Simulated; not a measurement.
**The series with 20 electrons, Ca to Am⁷⁵⁺**

Aim: how levels and radii change as the nucleus grows at a fixed number of electrons, each ion in its NIST ground configuration.

Program: a radial shooting solver on a logarithmic mesh, Libxc functionals. Level of theory: scalar-relativistic Kohn-Sham, PBE, spin-polarised, spherical densities, finite nucleus; open shells are filled with parallel spins first. These are calculated values, not measurements, unless marked.

### Step 1. The system

* electrons: 20
* ions: Ca, Mn⁵⁺, Zn¹⁰⁺, Br¹⁵⁺, Zr²⁰⁺, Rh²⁵⁺, Sn³⁰⁺, Cs³⁵⁺, Nd⁴⁰⁺, Tb⁴⁵⁺, Yb⁵⁰⁺, Re⁵⁵⁺, Hg⁶⁰⁺, At⁶⁵⁺, Th⁷⁰⁺, Am⁷⁵⁺
* configuration: NIST ground configuration of each

### Step 2. Ca, [Ar] 4s2

Input:

```text
Z 20
configuration [Ar] 4s2
relativity scalar-relativistic
functional pbe,pbe
spin polarised
nucleus finite rms 3.4776 fm
c 137.035999084
```

### Step 3. Mn⁵⁺, [Ar] 3d2

Input:

```text
Z 25
configuration [Ar] 3d2 4s0 4p0 4d0
relativity scalar-relativistic
functional pbe,pbe
spin polarised
nucleus finite rms 3.7057 fm
c 137.035999084
```

### Step 4. Zn¹⁰⁺, [Ar] 3d2

Input:

```text
Z 30
configuration [Ar] 3d2 4s0 4p0 4d0
relativity scalar-relativistic
functional pbe,pbe
spin polarised
nucleus finite rms 3.9283 fm
c 137.035999084
```

### Step 5. Br¹⁵⁺, [Ar] 3d2

Input:

```text
Z 35
configuration [Ar] 3d2 4s0 4p0 4d0
relativity scalar-relativistic
functional pbe,pbe
spin polarised
nucleus finite rms 4.1629 fm
c 137.035999084
```

### Step 6. Zr²⁰⁺, [Ar] 3d2

Input:

```text
Z 40
configuration [Ar] 3d2 4s0 4p0 4d0
relativity scalar-relativistic
functional pbe,pbe
spin polarised
nucleus finite rms 4.2694 fm
c 137.035999084
```

### Step 7. Rh²⁵⁺, [Ar] 3d2

Input:

```text
Z 45
configuration [Ar] 3d2 4s0 4p0 4d0
relativity scalar-relativistic
functional pbe,pbe
spin polarised
nucleus finite rms 4.4945 fm
c 137.035999084
```

### Step 8. Sn³⁰⁺, [Ar] 3d2

Input:

```text
Z 50
configuration [Ar] 3d2 4s0 4p0 4d0
relativity scalar-relativistic
functional pbe,pbe
spin polarised
nucleus finite rms 4.6519 fm
c 137.035999084
```

### Step 9. Cs³⁵⁺, [Ar] 3d2

Input:

```text
Z 55
configuration [Ar] 3d2 4s0 4p0 4d0
relativity scalar-relativistic
functional pbe,pbe
spin polarised
nucleus finite rms 4.8041 fm
c 137.035999084
```

### Step 10. Nd⁴⁰⁺, [Ar] 3d2

Input:

```text
Z 60
configuration [Ar] 3d2 4s0 4p0 4d0
relativity scalar-relativistic
functional pbe,pbe
spin polarised
nucleus finite rms 4.9123 fm
c 137.035999084
```

### Step 11. Tb⁴⁵⁺, [Ar] 3d2

Input:

```text
Z 65
configuration [Ar] 3d2 4s0 4p0 4d0
relativity scalar-relativistic
functional pbe,pbe
spin polarised
nucleus finite rms 5.06 fm
c 137.035999084
```

### Step 12. Yb⁵⁰⁺, [Ar] 3d2

Input:

```text
Z 70
configuration [Ar] 3d2 4s0 4p0 4d0
relativity scalar-relativistic
functional pbe,pbe
spin polarised
nucleus finite rms 5.3108 fm
c 137.035999084
```

### Step 13. Re⁵⁵⁺, [Ar] 3d2

Input:

```text
Z 75
configuration [Ar] 3d2 4s0 4p0 4d0
relativity scalar-relativistic
functional pbe,pbe
spin polarised
nucleus finite rms 5.3698 fm
c 137.035999084
```

### Step 14. Hg⁶⁰⁺, [Ar] 3d2

Input:

```text
Z 80
configuration [Ar] 3d2 4s0 4p0 4d0
relativity scalar-relativistic
functional pbe,pbe
spin polarised
nucleus finite rms 5.4648 fm
c 137.035999084
```

### Step 15. At⁶⁵⁺, [Ar] 3d2

Input:

```text
Z 85
configuration [Ar] 3d2 4s0 4p0 4d0
relativity scalar-relativistic
functional pbe,pbe
spin polarised
nucleus finite rms 5.5391 fm
c 137.035999084
```

### Step 16. Th⁷⁰⁺, [Ar] 3d2

Input:

```text
Z 90
configuration [Ar] 3d2 4s0 4p0 4d0
relativity scalar-relativistic
functional pbe,pbe
spin polarised
nucleus finite rms 5.7848 fm
c 137.035999084
```

### Step 17. Am⁷⁵⁺, [Ar] 3d2

Input:

```text
Z 95
configuration [Ar] 3d2 4s0 4p0 4d0
relativity scalar-relativistic
functional pbe,pbe
spin polarised
nucleus finite rms 5.9048 fm
c 137.035999084
```

Before running it: what results should come out? Wanted: for each run, ion; E; ε(2s); ε(2p); ε(3s); ε(3p); ε(4s, empty in some); <r>(3p).

As calculated:

```csv
ion,E (hartree),ε(2s) (eV),ε(2p) (eV),ε(3s) (eV),ε(3p) (eV),"ε(4s, empty in some) (eV)",<r>(3p) (bohr)
Ca,-680.32405,-414.37,-334.74,-47.092,-28.008,-3.766,1.271
Mn⁵⁺,-1151.77506,-830.78,-716.73,-166.51,-134.28,-56.044,0.8499
Zn¹⁰⁺,-1756.50048,-1442.8,-1288.2,-378.72,-330.98,-158.26,0.6268
Br¹⁵⁺,-2495.94101,-2239.8,-2036.1,-671.65,-606.29,-305.63,0.4973
Zr²⁰⁺,-3372.71753,-3225.4,-2961.0,-1045.9,-959.95,-498.10,0.4121
Rh²⁵⁺,-4390.10892,-4406.0,-4064.7,-1503.3,-1392.5,-736.29,0.3517
Sn³⁰⁺,-5552.07892,-5789.4,-5349.6,-2046.2,-1905.0,-1021.2,0.3064
Cs³⁵⁺,-6863.3337,-7385.4,-6818.8,-2677.7,-2498.5,-1354.0,0.2712
Nd⁴⁰⁺,-8329.4390,-9206.1,-8475.7,-3401.6,-3174.6,-1736.4,0.2430
Tb⁴⁵⁺,-9956.9300,-11265.8,-10324.3,-4222.4,-3934.7,-2170.2,0.2198
Yb⁵⁰⁺,-11753.4713,-13581.9,-12369.2,-5145.6,-4781.0,-2657.6,0.2004
Re⁵⁵⁺,-13728.3314,-16175.8,-14615.1,-6177.8,-5715.3,-3201.6,0.1840
Hg⁶⁰⁺,-15892.2626,-19073.3,-17067.6,-7327.0,-6740.1,-3805.3,0.1698
At⁶⁵⁺,-18258.3118,-22306,-19732.7,-8602.8,-7857.9,-4472.7,0.1574
Th⁷⁰⁺,-20841.5397,-25913,-22617,-10017.1,-9071.7,-5208.5,0.1465
Am⁷⁵⁺,-23661.6954,-29944,-25727,-11584.8,-10384.5,-6018.9,0.1369
```

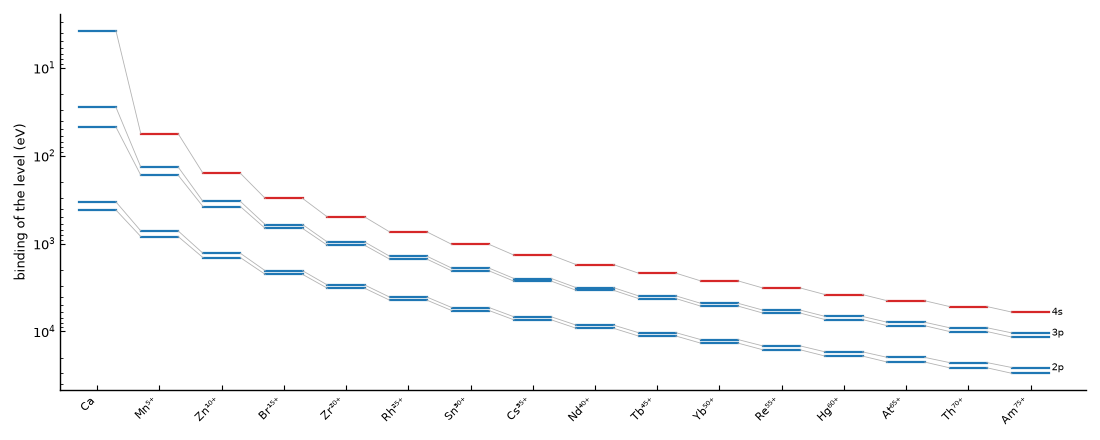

The outer levels along the series, on a logarithmic scale; empty levels red.

In words: Between Ca and Am⁷⁵⁺, 3p binds 371 times more strongly and its mean radius falls by a factor 9.29. The order of these tabulated levels, which need not hold every outer shell, does not change along the series.

Cost: 16 timed runs behind this took 0.11 to 0.15 s of wall time each (median 0.11 s), on one thread (processor not recorded).
